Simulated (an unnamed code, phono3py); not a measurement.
# Scattering channels in SrO (Fm-3m), one at a time, part 4 of 6

Aim: with force constants in hand, see how mesh, solver, isotopes and boundaries change the conductivity of SrO.

Measurements to reproduce:
- thermal conductivity 12 W/m/K near room temperature (given in “Combining the AFLOW GIBBS and Elastic Libraries to efficiently and robustly screen thermo-mechanical properties of solids”, 2017, arXiv:1611.05714)
- thermal conductivity 12 W/m/K near room temperature (given in “Predicting the lattice thermal conductivity of solids by solving the Boltzmann transport equation: AFLOW - AAPL an automated, accurate and efficient framework”, 2017, arXiv:1611.05481)

The unnamed code and phono3py 4.10.0; DFT LDA, scalar-relativistic, plane waves, PAW; PAW set soft_1 (the session's first sound run).

So far, κ at 300 K (W/m/K): step 3 (relaxation-time solution) 17.4; step 11 (q-mesh of the transport sums 25×25×25) 16.9; step 13 (boundary mean free path 0.1 micrometre) 7.59; step 14 (boundary mean free path 10 micrometre) 15.9; step 15 (q-mesh of the transport sums 19×19×19, solver LBTE) 17.6.

The database entry behind the starting cell differs from later determinations by our own check (about 0.5 % short), so it need not match the best structure at ambient conditions.

### Step 16. Adding coherences, third order supercell 3×3×3, supercell 6×6×6

Level of this step: DFT LDA, scalar-relativistic, plane waves, PAW; PAW set soft_1; phono3py on the unnamed code's force constants (phono3py).

Close branches can carry heat by tunnelling between them, which the particle picture leaves out.

Input file phono3py.yaml:

```yaml
phono3py:
  version: "4.10.0"
  frequency_unit_conversion_factor: 15.633302
  symmetry_tolerance: 1.00000e-05

physical_unit:
  atomic_mass: "AMU"
  length: "angstrom"

space_group:
  type: "Fm-3m"
  number: 225
  Hall_symbol: "-F 4 2 3"

primitive_matrix:
- [  1.000000000000000,  0.000000000000000,  0.000000000000000 ]
- [  0.000000000000000,  1.000000000000000,  0.000000000000000 ]
- [  0.000000000000000,  0.000000000000000,  1.000000000000000 ]

supercell_matrix:
- [   3,   0,   0 ]
- [   0,   3,   0 ]
- [   0,   0,   3 ]

# [primitive_cell block left out]
unit_cell:
  lattice:
  - [     0.000000000000000,     2.532341022000000,     2.532341022000000 ] # a
  - [     2.532341022000000,     0.000000000000000,     2.532341022000000 ] # b
  - [     2.532341022000000,     2.532341022000000,     0.000000000000000 ] # c
  points:
  - symbol: Sr # 1
    coordinates: [  0.500000000000000,  0.500000000000000,  0.500000000000000 ]
    mass: 87.620000
    reduced_to: 1
  - symbol: O # 2
    coordinates: [  0.000000000000000,  0.000000000000000,  0.000000000000000 ]
    mass: 15.999000
    reduced_to: 2

# [supercell block left out]
phonon_supercell_matrix:
- [   6,   0,   0 ]
- [   0,   6,   0 ]
- [   0,   0,   6 ]

# [phonon_primitive_cell block left out]
# [phonon_supercell block left out]
nac:
  born_effective_charge:
  - # 1 (Sr)
    - [  2.473038633522776,  0.000000000000000,  0.000000000000000 ]
    - [  0.000000000000000,  2.473038633522776,  0.000000000000000 ]
    - [  0.000000000000000,  0.000000000000000,  2.473038633522776 ]
  - # 2 (O)
    - [ -2.473038633522776,  0.000000000000000,  0.000000000000000 ]
    - [  0.000000000000000, -2.473038633522776,  0.000000000000000 ]
    - [  0.000000000000000,  0.000000000000000, -2.473038633522776 ]
  dielectric_constant:
    - [  3.864138585864540,  0.000000000000000,  0.000000000000000 ]
    - [  0.000000000000000,  3.864138585864540,  0.000000000000000 ]
    - [  0.000000000000000,  0.000000000000000,  3.864138585864540 ]
  unit_conversion_factor: 14.399645
```

On the command line:

```
$ phono3py phono3py.yaml --mesh 21 21 21 --br --isotope --tt smm19 --ts 50 100 150 200 300 400 500 600 800 1000
```

What it wrote:

```text
[banner, memory and clock lines left out]
Rust backend (phonors) using rayon (8 threads).
Running in phono3py.load mode.
Spglib version 2.8.0
----------------------------- General settings -----------------------------
Run mode: conductivity-RTA
HDF5 data compression filter: gzip
Crystal structure was read from "phono3py.yaml".
Supercell (dim): [3 3 3]
Phonon supercell (dim-fc2): [6 6 6]
Primitive matrix:
  [1. 0. 0.]
  [0. 1. 0.]
  [0. 0. 1.]
Spacegroup: Fm-3m (225)
Use -v option to watch primitive cell, unit cell, and supercell structures.
NAC parameters were read from "phono3py.yaml".
fc3 was read from "fc3.hdf5".
fc2 was read from "fc2.hdf5".
----------------------------- Force constants ------------------------------
Max drift of fc3: 0.00000400 (xxx) 0.00000400 (xxx) 0.00000400 (xxx)
Max drift of fc2: 0.00003000 (xx) 0.00003000 (xx)
--------------------------- Calculation settings ---------------------------
Non-analytical term correction (NAC): True
NAC unit conversion factor:  14.39964
BZ integration: Tetrahedron-method
Temperature:  50.0  100.0  150.0  200.0  300.0 ... 1000.0
Cutoff frequency: 0.01
Mesh sampling: [ 21 21 21 ]
Generating grid system ... [ 21 21 21 ]
fc3-r2q-transformation over three atoms: True
Optional transport type: SMM19
========================== Warning ==========================
 Phonon frequency of band index 1 at Gamma is calculated to be 0.010187.
 But this frequency is forced to be zero.
========================== Warning ==========================
 Phonon frequency of band index 2 at Gamma is calculated to be 0.010187.
 But this frequency is forced to be zero.
========================== Warning ==========================
 Phonon frequency of band index 3 at Gamma is calculated to be 0.010187.
 But this frequency is forced to be zero.
--------------------------- Phonon calculations ----------------------------
  PRB 50, 13035(R) (1994), PRB 55, 10355 (1997)
  G-cutoff distance: 1.30, Number of G-points: 307, Lambda: 0.27
Running harmonic phonon calculations...
-------------------- Lattice thermal conductivity (RTA) --------------------
Running heat capacity calculations...
Running velocity calculations...
Running isotope scattering calculations with tetrahedron method...
======================= Grid point 0 (1/286) =======================
q-point: ( 0.00  0.00  0.00)
Boundary mean free path (millimeter): 1000.000
Mass variance parameters: 6.10e-05 3.36e-05
Number of triplets: 286
Frequency     group velocity (x, y, z)     |gv|
   0.010   (   0.000    0.000    0.000)    0.000
   0.010   (   0.000    0.000    0.000)    0.000
   0.010   (   0.000    0.000    0.000)    0.000
   6.462   (   0.000    0.000    0.000)    0.000
   6.462   (   0.000    0.000    0.000)    0.000
   6.462   (   0.000    0.000    0.000)    0.000
======================= Grid point 1 (2/286) =======================
q-point: ( 0.05  0.00  0.00)
Boundary mean free path (millimeter): 1000.000
Mass variance parameters: 6.10e-05 3.36e-05
Number of triplets: 891
Frequency     group velocity (x, y, z)     |gv|
   0.588   ( -20.497   20.497   20.497)   35.501
   0.588   ( -20.497   20.497   20.497)   35.501
   0.952   ( -33.544   33.544   33.544)   58.099
   6.513   (  -3.563    3.563    3.563)    6.171
   6.513   (  -3.563    3.563    3.563)    6.171
  14.158   (   1.453   -1.453   -1.453)    2.517
[283 grid points left out]
======================= Grid point 2458 (286/286) =======================
q-point: ( 0.71  0.48  0.24)
Boundary mean free path (millimeter): 1000.000
Mass variance parameters: 6.10e-05 3.36e-05
Number of triplets: 2431
Frequency     group velocity (x, y, z)     |gv|
   4.489   (   0.000    0.268    9.591)    9.595
   5.051   (  -0.000   16.273    1.917)   16.386
   5.253   (   0.000  -13.617   -8.946)   16.293
   8.435   (  -0.000   16.306    0.977)   16.335
   8.568   (   0.000  -14.128    3.970)   14.676
   9.860   (  -0.000    3.765  -14.002)   14.500
=================== End of collection of collisions ===================
----------- Thermal conductivity (W/m-k) with tetrahedron method -----------
#          T(K)        xx         yy         zz         yz         xz         xy
K_intra    50.0     302.169    302.169    302.169      0.000      0.000     -0.000
K_intra   100.0      74.408     74.408     74.408      0.000      0.000     -0.000
K_intra   150.0      40.226     40.226     40.226      0.000      0.000     -0.000
K_intra   200.0      27.758     27.758     27.758      0.000      0.000     -0.000
K_intra   300.0      17.390     17.390     17.390      0.000      0.000     -0.000
K_intra   400.0      12.759     12.759     12.759      0.000      0.000     -0.000
K_intra   500.0      10.105     10.105     10.105      0.000      0.000     -0.000
K_intra   600.0       8.375      8.375      8.375      0.000      0.000     -0.000
K_intra   800.0       6.248      6.248      6.248      0.000      0.000     -0.000
K_intra  1000.0       4.987      4.987      4.987      0.000      0.000     -0.000

K_inter    50.0       0.212      0.212      0.212      0.000      0.000     -0.000
K_inter   100.0       0.080      0.080      0.080      0.000      0.000     -0.000
K_inter   150.0       0.089      0.089      0.089      0.000      0.000     -0.000
K_inter   200.0       0.102      0.102      0.102      0.000      0.000     -0.000
K_inter   300.0       0.127      0.127      0.127      0.000      0.000     -0.000
K_inter   400.0       0.147      0.147      0.147      0.000      0.000     -0.000
K_inter   500.0       0.165      0.165      0.165      0.000      0.000     -0.000
K_inter   600.0       0.180      0.180      0.180      0.000     -0.000     -0.000
K_inter   800.0       0.205      0.205      0.205      0.000     -0.000     -0.000
K_inter  1000.0       0.225      0.225      0.225      0.000     -0.000     -0.000

K_TOT      50.0     302.380    302.380    302.380      0.000      0.000     -0.000
K_TOT     100.0      74.489     74.489     74.489      0.000      0.000     -0.000
K_TOT     150.0      40.315     40.315     40.315      0.000      0.000     -0.000
K_TOT     200.0      27.861     27.861     27.861      0.000      0.000     -0.000
K_TOT     300.0      17.516     17.516     17.516      0.000      0.000     -0.000
K_TOT     400.0      12.906     12.906     12.906      0.000      0.000     -0.000
K_TOT     500.0      10.269     10.269     10.269      0.000      0.000     -0.000
K_TOT     600.0       8.555      8.555      8.555      0.000      0.000     -0.000
K_TOT     800.0       6.453      6.453      6.453      0.000      0.000     -0.000
K_TOT    1000.0       5.212      5.212      5.212      0.000      0.000     -0.000

Thermal conductivity related properties were written into
"kappa-m212121.hdf5".
Summary of calculation was written in "phono3py.yaml".
```

The job ended after 64 s (8 threads of AMD EPYC 7R43, shared host; peak memory 0.13 GiB).

This step gave:

```
κ at 300 K            : 17.52 W/m/K
κ xx, yy, zz at 300 K : 17.52, 17.52, 17.52 W/m/K
```

W/m/K. Kappa, by row:

| T (K) | xx | yy | zz | yz | xz | xy | intra mean | inter mean |
| --- | --- | --- | --- | --- | --- | --- | --- | --- |
| 50 | 302.4 | 302.4 | 302.4 | 0 | 0 | 0 | 302.2 | 0.2115 |
| 100 | 74.49 | 74.49 | 74.49 | 0 | 0 | 0 | 74.41 | 0.08048 |
| 150 | 40.32 | 40.32 | 40.32 | 0 | 0 | 0 | 40.23 | 0.08912 |
| 200 | 27.86 | 27.86 | 27.86 | 0 | 0 | 0 | 27.76 | 0.1025 |
| 300 | 17.52 | 17.52 | 17.52 | 0 | 0 | 0 | 17.39 | 0.1267 |
| 400 | 12.91 | 12.91 | 12.91 | 0 | 0 | 0 | 12.76 | 0.1471 |
| 500 | 10.27 | 10.27 | 10.27 | 0 | 0 | 0 | 10.1 | 0.1646 |
| 600 | 8.555 | 8.555 | 8.555 | 0 | 0 | 0 | 8.375 | 0.1798 |
| 800 | 6.453 | 6.453 | 6.453 | 0 | 0 | 0 | 6.248 | 0.2051 |
| 1000 | 5.212 | 5.212 | 5.212 | 0 | 0 | 0 | 4.987 | 0.2252 |

κ at 300 K goes from 17.4 in the base run to 17.5 W/(m K).

### Step 17. Gaussian smearing, third order supercell 3×3×3, supercell 6×6×6

A Gaussian replaces the tetrahedron method for energy conservation; its width must match the mesh.

phono3py.yaml is that of step 16.

On the command line:

```
$ phono3py phono3py.yaml --mesh 21 21 21 --br --isotope --sigma 0.01 --ts 100 300 600
```

What it wrote:

```text
[banner, memory and clock lines left out]
Rust backend (phonors) using rayon (8 threads).
Running in phono3py.load mode.
Spglib version 2.8.0
----------------------------- General settings -----------------------------
Run mode: conductivity-RTA
HDF5 data compression filter: gzip
Crystal structure was read from "phono3py.yaml".
Supercell (dim): [3 3 3]
Phonon supercell (dim-fc2): [6 6 6]
Primitive matrix:
  [1. 0. 0.]
  [0. 1. 0.]
  [0. 0. 1.]
Spacegroup: Fm-3m (225)
Use -v option to watch primitive cell, unit cell, and supercell structures.
NAC parameters were read from "phono3py.yaml".
fc3 was read from "fc3.hdf5".
fc2 was read from "fc2.hdf5".
----------------------------- Force constants ------------------------------
Max drift of fc3: 0.00000400 (xxx) 0.00000400 (xxx) 0.00000400 (xxx)
Max drift of fc2: 0.00003000 (xx) 0.00003000 (xx)
--------------------------- Calculation settings ---------------------------
Non-analytical term correction (NAC): True
NAC unit conversion factor:  14.39964
BZ integration: Smearing=0.01
Temperature:  100.0  300.0  600.0
Cutoff frequency: 0.01
Mesh sampling: [ 21 21 21 ]
Generating grid system ... [ 21 21 21 ]
fc3-r2q-transformation over three atoms: True
========================== Warning ==========================
 Phonon frequency of band index 1 at Gamma is calculated to be 0.010187.
 But this frequency is forced to be zero.
========================== Warning ==========================
 Phonon frequency of band index 2 at Gamma is calculated to be 0.010187.
 But this frequency is forced to be zero.
========================== Warning ==========================
 Phonon frequency of band index 3 at Gamma is calculated to be 0.010187.
 But this frequency is forced to be zero.
--------------------------- Phonon calculations ----------------------------
  PRB 50, 13035(R) (1994), PRB 55, 10355 (1997)
  G-cutoff distance: 1.30, Number of G-points: 307, Lambda: 0.27
Running harmonic phonon calculations...
-------------------- Lattice thermal conductivity (RTA) --------------------
Running heat capacity calculations...
Running velocity calculations...
Running isotope scattering calculations sigma=0.01...
======================= Grid point 0 (1/286) =======================
q-point: ( 0.00  0.00  0.00)
Boundary mean free path (millimeter): 1000.000
Mass variance parameters: 6.10e-05 3.36e-05
Number of triplets: 286
Frequency     group velocity (x, y, z)     |gv|
   0.010   (   0.000    0.000    0.000)    0.000
   0.010   (   0.000    0.000    0.000)    0.000
   0.010   (   0.000    0.000    0.000)    0.000
   6.462   (   0.000    0.000    0.000)    0.000
   6.462   (   0.000    0.000    0.000)    0.000
   6.462   (   0.000    0.000    0.000)    0.000
======================= Grid point 1 (2/286) =======================
q-point: ( 0.05  0.00  0.00)
Boundary mean free path (millimeter): 1000.000
Mass variance parameters: 6.10e-05 3.36e-05
Number of triplets: 891
Frequency     group velocity (x, y, z)     |gv|
   0.588   ( -20.497   20.497   20.497)   35.501
   0.588   ( -20.497   20.497   20.497)   35.501
   0.952   ( -33.544   33.544   33.544)   58.099
   6.513   (  -3.563    3.563    3.563)    6.171
   6.513   (  -3.563    3.563    3.563)    6.171
  14.158   (   1.453   -1.453   -1.453)    2.517
[283 grid points left out]
======================= Grid point 2458 (286/286) =======================
q-point: ( 0.71  0.48  0.24)
Boundary mean free path (millimeter): 1000.000
Mass variance parameters: 6.10e-05 3.36e-05
Number of triplets: 2431
Frequency     group velocity (x, y, z)     |gv|
   4.489   (   0.000    0.268    9.591)    9.595
   5.051   (  -0.000   16.273    1.917)   16.386
   5.253   (   0.000  -13.617   -8.946)   16.293
   8.435   (  -0.000   16.306    0.977)   16.335
   8.568   (   0.000  -14.128    3.970)   14.676
   9.860   (  -0.000    3.765  -14.002)   14.500
=================== End of collection of collisions ===================
----------- Thermal conductivity (W/m-k) for sigma=0.01 -----------
#  T(K)        xx         yy         zz         yz         xz         xy
  100.0      81.276     81.276     81.276     -0.000     -0.000     -0.000
  300.0      18.692     18.692     18.692     -0.000     -0.000     -0.000
  600.0       8.984      8.984      8.984     -0.000     -0.000     -0.000

Thermal conductivity related properties and sigma 0.01
were written into "kappa-m212121-s0.01.hdf5".
Summary of calculation was written in "phono3py.yaml".
```

Elapsed: 56 s, on 8 threads; peak memory 0.13 GiB; 6.4 min of CPU time.

This step gave:

* κ at 300 K: 18.69 W/m/K
* κ xx, yy, zz at 300 K: 18.69, 18.69, 18.69 W/m/K

W/m/K. Kappa, by row:

| T (K) | xx | yy | zz | yz | xz | xy |
| --- | --- | --- | --- | --- | --- | --- |
| 100 | 81.28 | 81.28 | 81.28 | 0 | 0 | 0 |
| 300 | 18.69 | 18.69 | 18.69 | 0 | 0 | 0 |
| 600 | 8.984 | 8.984 | 8.984 | 0 | 0 | 0 |

With a width of 0.01 THz κ at 300 K is 18.7 W/(m K), +7.5 % from the tetrahedron value.

Between step 3 and this run (delta function Gaussian and sigma 0.01 THz) the value for the κ at 300 K moves from 17.4 W/m/K to 18.7 W/m/K (+7 %).

### Step 18. Gaussian smearing, third order supercell 3×3×3, supercell 6×6×6 (run 2)

A Gaussian replaces the tetrahedron method for energy conservation; its width must match the mesh.

phono3py.yaml is that of step 17.

On the command line:

```
$ phono3py phono3py.yaml --mesh 21 21 21 --br --isotope --sigma 0.1 --ts 100 300 600
```

What it wrote:

```text
[banner, memory and clock lines left out]
Rust backend (phonors) using rayon (8 threads).
Running in phono3py.load mode.
Spglib version 2.8.0
----------------------------- General settings -----------------------------
Run mode: conductivity-RTA
HDF5 data compression filter: gzip
Crystal structure was read from "phono3py.yaml".
Supercell (dim): [3 3 3]
Phonon supercell (dim-fc2): [6 6 6]
Primitive matrix:
  [1. 0. 0.]
  [0. 1. 0.]
  [0. 0. 1.]
Spacegroup: Fm-3m (225)
Use -v option to watch primitive cell, unit cell, and supercell structures.
[...]
8.568   (   0.000  -14.128    3.970)   14.676
   9.860   (  -0.000    3.765  -14.002)   14.500
=================== End of collection of collisions ===================
----------- Thermal conductivity (W/m-k) for sigma=0.1 -----------
#  T(K)        xx         yy         zz         yz         xz         xy
  100.0      71.165     71.165     71.165     -0.000     -0.000     -0.000
  300.0      16.752     16.752     16.752     -0.000     -0.000     -0.000
  600.0       8.075      8.075      8.075     -0.000     -0.000     -0.000

Thermal conductivity related properties and sigma 0.1
were written into "kappa-m212121-s0.1.hdf5".
Summary of calculation was written in "phono3py.yaml".
```

The job ended after 56 s (8 threads; peak memory 0.14 GiB; 6.5 min of CPU time).

This step gave:

| Property | Result |
| --- | --- |
| κ at 300 K | 16.75 W/m/K |
| κ xx, yy, zz at 300 K | 16.75, 16.75, 16.75 W/m/K |

W/m/K. Kappa, by row:

| T (K) | xx | yy | zz | yz | xz | xy |
| --- | --- | --- | --- | --- | --- | --- |
| 100 | 71.16 | 71.16 | 71.16 | 0 | 0 | 0 |
| 300 | 16.75 | 16.75 | 16.75 | 0 | 0 | 0 |
| 600 | 8.075 | 8.075 | 8.075 | 0 | 0 | 0 |

With a width of 0.1 THz κ at 300 K is 16.8 W/(m K), -3.7 % from the tetrahedron value.

Between step 17 and this run (sigma 0.1 THz) the value for the κ at 300 K moves from 18.7 W/m/K to 16.8 W/m/K (-10 %).

### Step 19. Two-phonon phase space, third order supercell 3×3×3, supercell 6×6×6

The two-phonon density of states counts the channels open to a mode, without matrix elements.

phono3py.yaml is that of step 18.

On the command line:

```
$ phono3py phono3py.yaml --mesh 25 25 25 --jdos --gp 0 --num-freq-points 80
```

What it wrote:

```text
[banner, memory and clock lines left out]
Rust backend (phonors) using rayon (8 threads).
Running in phono3py.load mode.
Spglib version 2.8.0
----------------------------- General settings -----------------------------
Run mode: jdos
HDF5 data compression filter: gzip
Crystal structure was read from "phono3py.yaml".
Supercell (dim): [3 3 3]
Phonon supercell (dim-fc2): [6 6 6]
Primitive matrix:
  [1. 0. 0.]
  [0. 1. 0.]
  [0. 0. 1.]
Spacegroup: Fm-3m (225)
Use -v option to watch primitive cell, unit cell, and supercell structures.
NAC parameters were read from "phono3py.yaml".
fc3 was read from "fc3.hdf5".
fc2 was read from "fc2.hdf5".
----------------------------- Force constants ------------------------------
Max drift of fc3: 0.00000400 (xxx) 0.00000400 (xxx) 0.00000400 (xxx)
Max drift of fc2: 0.00003000 (xx) 0.00003000 (xx)
--------------------------- Calculation settings ---------------------------
Non-analytical term correction (NAC): True
NAC unit conversion factor:  14.39964
BZ integration: Tetrahedron-method
Cutoff frequency: 0.01
Number of frequency sampling points: 80
Mesh sampling: [ 25 25 25 ]
Generating grid system ... [ 25 25 25 ]
  PRB 50, 13035(R) (1994), PRB 55, 10355 (1997)
  G-cutoff distance: 1.30, Number of G-points: 307, Lambda: 0.27
--------------------------------- Joint DOS ---------------------------------
Running harmonic phonon calculations...
======================= Grid point 0 (1/1) =======================
q-point: ( 0.00  0.00  0.00)
Number of triplets: 455
Frequency
   0.010
   0.010
   0.010
   6.462
   6.462
   6.462
Tetrahedron method is used.
Calculations at 80 frequency points are divided into 8 batches.
1/8: [ 1  2  3  4  5  6  7  8  9 10]
2/8: [11 12 13 14 15 16 17 18 19 20]
3/8: [21 22 23 24 25 26 27 28 29 30]
4/8: [31 32 33 34 35 36 37 38 39 40]
5/8: [41 42 43 44 45 46 47 48 49 50]
6/8: [51 52 53 54 55 56 57 58 59 60]
7/8: [61 62 63 64 65 66 67 68 69 70]
8/8: [71 72 73 74 75 76 77 78 79 80]
JDOS is written into "jdos-m252525-g0.dat".
```

It took 6 s on 8 threads; peak memory 0.14 GiB.

The joint density of states at Gamma has structure finer than the step of the table below, so its rows give means over 2 THz, whole bins alone (the curve runs from 0 to 28.5 THz). Peaks (THz: height): absorption class 0.4: 5.50, 2.2: 7.30, 5.0: 6.75; decay class 9.7: 4.11, 11.9: 6.19, 16.2: 3.95.

Table of joint density of states at Gamma by frequency; means over each step:

| frequency (THz) | absorption class (1/THz) | decay class (1/THz) |
| --- | --- | --- |
| 2 | 4.32 | 0.0342 |
| 4 | 4.90 | 0.172 |
| 6 | 2.12 | 0.738 |
| 8 | 0.898 | 1.60 |
| 10 | 0.636 | 2.62 |
| 12 | 0.163 | 3.59 |
| 14 | 0.00796 | 2.73 |
| 16 | 0 | 3.16 |
| 18 | 0 | 1.29 |
| 20 | 0 | 1.31 |
| 22 | 0 | 0.490 |
| 24 | 0 | 0.128 |
| 26 | 0 | 0.135 |

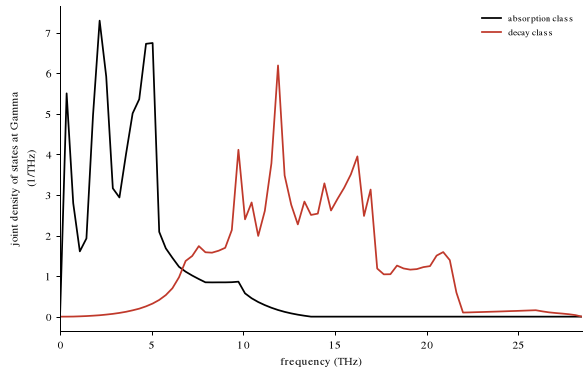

Joint density of states at Gamma against frequency.

(Part 4 of 6 ends here.)

[Logs are printed without paths, hosts, clocks, repeated set-up lines and the standing remarks that a program may print on its own settings, such as how far it seeks lower states.]

[Hosts, paths, dates, database ids (printed as entryN), source tags and the programs' standing remarks are cut or masked in the printed files.]

[A step with changed settings may run another functional than the one named; its input shows which.]

[Pressures of single members of a volume series are the stress at the run's cutoff; with an incomplete basis they can lie off −dE/dV of the same runs, and they are not shown converged.]
